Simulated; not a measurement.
# Magnetic state of NaNiO2 from several starts, part 2 of 2

Does NaNiO2 prefer parallel or opposed moments?

Plane-wave spin-polarised DFT; first run at PBEsol with U = 6 eV on Ni d; each input names its own settings.

So far, largest site moment (μB): step 2 (order 1, typed as ferro +) 1.23; step 3 (start 2: antiferro q=(0,0,1/2) +−) 1.23.

### 4. Run 3 (antiferro q=(0,1/2,1/2) +−)

Level of this step: PBEsol with U = 6 eV on Ni d; plane-wave spin-polarised DFT, collinear, PAW, self-consistent single point; PAW set soft_1.

A self-consistent run from these starting moments shows which magnetic state they lead to.

The shells start from the occupation matrices of the lowest run so far, in the hope that the orders share one orbital state.

This order needs a doubled cell of 8 atoms.

This run holds the same structure in another cell (b 5.445 → 10.890 Å, c 10.890 → 10.485 Å, α 31.4 → 15.7°, β 31.4 → 27.5°).

Contents of input.yaml:

```yaml
crystal:
  lattice:
    - [1.4725919176, 0.85020134, 5.1728483878]
    - [-2.9451838352, 1.70040268, 10.3456967756]
    - [-1.4725919176, -0.85020134, 10.3456967756]
  atoms:
    - { symbol: Na, position: [0.5, 0.0, 0.5] }
    - { symbol: Na, position: [0.5, 0.5, 0.5] }
    - { symbol: Ni, position: [0.0, 0.0, 0.0], spin: 2.0 }
    - { symbol: Ni, position: [0.0, 0.5, 0.0], spin: -2.0 }
    - { symbol: O, position: [0.26896567, 0.0, 0.26896567] }
    - { symbol: O, position: [0.26896567, 0.5, 0.26896567] }
    - { symbol: O, position: [0.73103433, 0.0, 0.73103433] }
    - { symbol: O, position: [0.73103433, 0.5, 0.73103433] }
magnetization:
  spin_polarized: true
kpoints:
  mp_grid: { grid: [10, 5, 10] }
hamiltonian:
  xc: pbesol
  hubbard:
    occupation_matrices:
      a1_more:
        matrix:
          - [0.9955, 0.0, 0.0, 0.0, 0.0]
          - [0.0, 0.9298, 0.0, 0.0, 0.0462]
          - [0.0, 0.0, 0.9298, 0.0462, 0.0]
          - [0.0, 0.0, 0.0462, 0.9612, 0.0]
          - [0.0, 0.0462, 0.0, 0.0, 0.9612]
      a1_less:
        matrix:
          - [0.9954, 0.0, 0.0, 0.0, 0.0]
          - [0.0, 0.5627, 0.0, 0.0, 0.3464]
          - [0.0, 0.0, 0.5627, 0.3464, 0.0]
          - [0.0, 0.0, 0.3464, 0.7199, 0.0]
          - [0.0, 0.3464, 0.0, 0.0, 0.7199]
    sites:
      - { site: 2, l: d, u_eff: 6.0, starting_ns: [{ spin: up, occupation_matrix: a1_more }, { spin: down, occupation_matrix: a1_less }] }
      - { site: 3, l: d, u_eff: 6.0, starting_ns: [{ spin: up, occupation_matrix: a1_less }, { spin: down, occupation_matrix: a1_more }] }
    projectors: ortho-atomic
  pseudopotentials: { kind: paw, paw: { folder: soft_1 }, xc_functional: pbe }
scf:
  occupations: { method: fermi_dirac, width: 0.05 }
  lower_state_search: "off"
checkpoint:
  write: ground.run
  compress: false
  write_wavefunctions: false
  write_every: 100000
```

On the command line:

```sh
dft run input.yaml --threads 4 --pin off --max-ram 8192MiB --backend cpu --events-out ev --progress --plain --runs-dir out
```

Numbers of over 12 decimals in the logs are rounded to 6 here.

The log of the run:

```text
[...]
Crystal: 8 atoms, lattice volume = 77.717 Å³
Basis set: ecut = 420 eV, 1519 PW (Γ), FFT grids on a1, a2−a3, −2a1+a3
Bands: 50, of which v1, the nominal top of the filled ones, is band 39 counted from 1 (38 counted from 0)
Symmetry: 4 space group operations
[...]
k-points: 156 of 500
[...]
Starting moments: Σ|m| = 4 μB on 2 of 8 sites
[...]
Free energy (F): -16799.343399 eV
[...]
Internal energy: -16799.304573 eV  (E = F + TS)
E sigma→0 (E₀):  -16799.323986 eV
Entropy (-TS):   -0.038826 eV (-4.853 meV/atom)
Fermi energy:    9.239315 eV
[...]
--- Specified on-site occupations, and those of the state reported ---
  electrons in the specified blocks: 16.6762 specified, 16.6798 found
[...]
Occupation matrices written to <dir>
[key lines of the parts left out:]
SCF converged after 20 iterations
Magnetization: 0.0000 μB (39.0000 up, 39.0000 down)
```

Run time: 12 s. Hardware: 4 threads of Intel Xeon Platinum 8488C (Sapphire Rapids), shared host; peak memory 1.1 GiB; 45 s of CPU time.

Site moment by atom:

| atom | site moment (μB) |
| --- | --- |
| Na1 | 0.00 |
| Na2 | 0.00 |
| Ni3 | 1.23 |
| Ni4 | -1.23 |
| O5 | 0.01 |
| O6 | -0.01 |
| O7 | 0.01 |
| O8 | -0.01 |

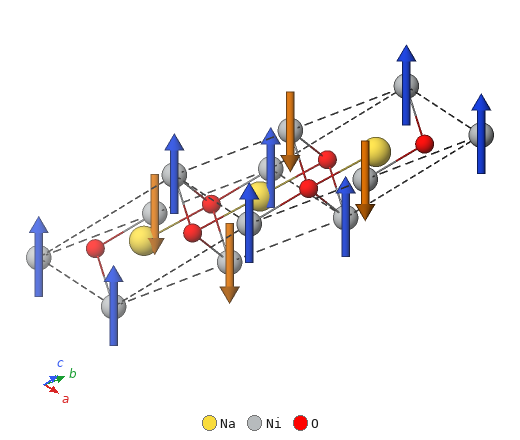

Site moment as arrows, the longest 1.23 μB. Up and down stand for the sign. Arrows give size and sign along the axis of quantisation, drawn up and down the page. The two directions have two colours. Bonds to atoms that aren't drawn are left out. Some periodic images of atoms are drawn too.

The run ends antiferromagnetic, with moments up to 1.23 μB, 11.1 meV an atom above the first run in free energy.

### 5. Start 4: antiferro q=(1/2,1/2,1/2) +−

The density is converged from the given moments; the state reached depends on that start.

The shells start from the occupation matrices of the lowest run so far, in the hope that the orders share one orbital state.

The cell is doubled to 8 atoms to hold this order.

This run holds the same structure in another cell (a 5.445 → 10.890 Å, b 10.890 → 10.485 Å, α 15.7 → 16.1°, β 27.5 → 15.7°, γ 31.4 → 15.7°).

input.yaml, the sections that differ from step 4:

```yaml
crystal:
  lattice:
    - [2.9451838352, 1.70040268, 10.3456967756]
    - [0.0, 1.70040268, 10.3456967756]
    - [1.4725919176, -0.85020134, 10.3456967756]
  atoms:
    - { symbol: Na, position: [0.75, 0.5, 0.5] }
    - { symbol: Na, position: [0.25, 0.5, 0.5] }
    - { symbol: Ni, position: [0.0, 0.0, 0.0], spin: 2.0 }
    - { symbol: Ni, position: [0.5, 0.0, 0.0], spin: -2.0 }
    - { symbol: O, position: [0.865517165, 0.26896567, 0.26896567] }
    - { symbol: O, position: [0.365517165, 0.26896567, 0.26896567] }
    - { symbol: O, position: [0.634482835, 0.73103433, 0.73103433] }
    - { symbol: O, position: [0.134482835, 0.73103433, 0.73103433] }
kpoints:
  mp_grid: { grid: [5, 10, 10] }
# magnetization, hamiltonian, scf, checkpoint: as in step 4
```

The log of the run:

```text
[...]
Crystal: 8 atoms, lattice volume = 77.717 Å³
Basis set: ecut = 420 eV, 1493 PW (Γ), FFT grids on a1−a3, a2−a3, a3
Bands: 50, of which v1, the nominal top of the filled ones, is band 39 counted from 1 (38 counted from 0)
Symmetry: 12 space group operations
[...]
k-points: 58 of 500
[...]
Starting moments: Σ|m| = 4 μB on 2 of 8 sites
[...]
Free energy (F): -16799.414259 eV
[...]
Internal energy: -16799.372144 eV  (E = F + TS)
E sigma→0 (E₀):  -16799.393201 eV
Entropy (-TS):   -0.042115 eV (-5.264 meV/atom)
Fermi energy:    9.173756 eV
[...]
--- Specified on-site occupations, and those of the state reported ---
  electrons in the specified blocks: 16.6762 specified, 16.6775 found
[...]
Occupation matrices written to <dir>
[key lines of the parts left out:]
SCF converged after 15 iterations
Magnetization: 0.0000 μB (39.0000 up, 39.0000 down)
```

Wall time 3.3 s (4 threads); peak memory 0.67 GiB; 12 s of CPU time.

The run ends antiferromagnetic, with moments up to 1.22 μB, 2.28 meV an atom above the first run in free energy.

### 6. Ranking

Lowest of the starts tried; no proof of the ground state. Ranking, by row:

| typed order | final state | order kept | energy over the lowest (meV an atom) | energy (meV a magnetic atom) | largest moment (μB) | net moment (μB a cell) | atoms |
| --- | --- | --- | --- | --- | --- | --- | --- |
| ferro + | ferromagnetic | yes | 0 | 0 | 1.227 | 1 | 4 |
| antiferro q=(1/2,1/2,1/2) +- | antiferromagnetic | yes | 2.285 | 9.139 | 1.223 | 0 | 8 |
| antiferro q=(0,1/2,1/2) +- | antiferromagnetic | yes | 11.14 | 44.57 | 1.231 | 0 | 8 |
| antiferro q=(0,0,1/2) +- | antiferromagnetic | yes | 11.99 | 47.97 | 1.228 | 0 | 8 |

### 7. Against a Heisenberg model

Couplings from a run on the lowest state (constrained moments), the nearest shells, then any above a tenth of the largest J:

| pair | distance (Å) | mean J (meV) | range within the shell (meV) |
| --- | --- | --- | --- |
| Ni–Ni | 2.95 | 4.38 | 0 |
| Ni–Ni | 5.10 | -0.129 | 0 |
| Ni–Ni | 5.45 | -0.00445 | 0 |
| Ni–Ni | 5.89 | 3.99 | 0 |
| Ni–Ni | 6.19 | 0.602 | 0 |
| Ni–Ni | 6.86 | 0.0825 | 0 |
| Ni–Ni | 7.79 | -0.0283 | 0 |
| Ni–Ni | 8.02 | -0.00391 | 0 |

With E = −Σ J e·e over ordered pairs, summed pair by pair out to 11.56 Å, the orders cost (meV a magnetic atom):

| typed order | self-consistent | from the couplings |
| --- | --- | --- |
| ferro + | 0.0 | 0.0 |
| antiferro q=(1/2,1/2,1/2) +- | 9.1 | 8.4 |
| antiferro q=(0,1/2,1/2) +- | 44.6 | 34.5 |
| antiferro q=(0,0,1/2) +- | 48.0 | 40.8 |

### 8. Summary of results

```
lowest state found                : ferromagnetic (typed ferro +)
largest site moment in that state : 1.23 μB
net moment a cell in that state   : 1 μB
next state                        : antiferromagnetic, 9.14 meV a magnetic atom higher
```

In words: Of the runs that finished, the ferromagnetic state from the start «ferro +» lies lowest, with moments up to 1.23 μB, 9.1 meV a magnetic atom below the next, an antiferromagnetic state. The moments on Ni change by no more than 1 % between the orders, so they keep their size. The couplings rank the orders as the self-consistent runs do; the largest miss is 10.1 meV, on an order at 44.6 meV. These are free energies at a smearing of 0.05 eV; extrapolated to zero width the step to the next state is 10.8 meV a magnetic atom.

To bear in mind: Only free energies at a smearing of 0.05 eV are compared; with states at the Fermi level the differences shift at zero width. Only 4 distinct collinear end states were compared; further patterns, canted and longer-period orders are not in the ranking. The cell is a computed entry of a database, at its computed volume; whether it is the phase that this substance takes at low temperature was not checked, so the results belong to this structure alone. This state has no gap, for one spin at least. Whether the real crystal is a metal was not checked: correlation or a distortion that this level or cell lacks can open a gap in such compounds, and a U can create order in a metal.

[Logs and program files are shortened in this print: banners, set-up blocks, solver, clock and traceback lines can be left out without a mark of their own.]

[Logs are printed without paths, hosts, clocks, repeated set-up lines and the standing remarks that a program may print on its own settings, such as how far it seeks lower states.]

[Hosts, paths, dates, database ids (printed as entryN), source tags and the programs' standing remarks are cut or masked in the printed files.]

[Where a cell is said to come from a database of computed structures, the database is the Materials Project.]
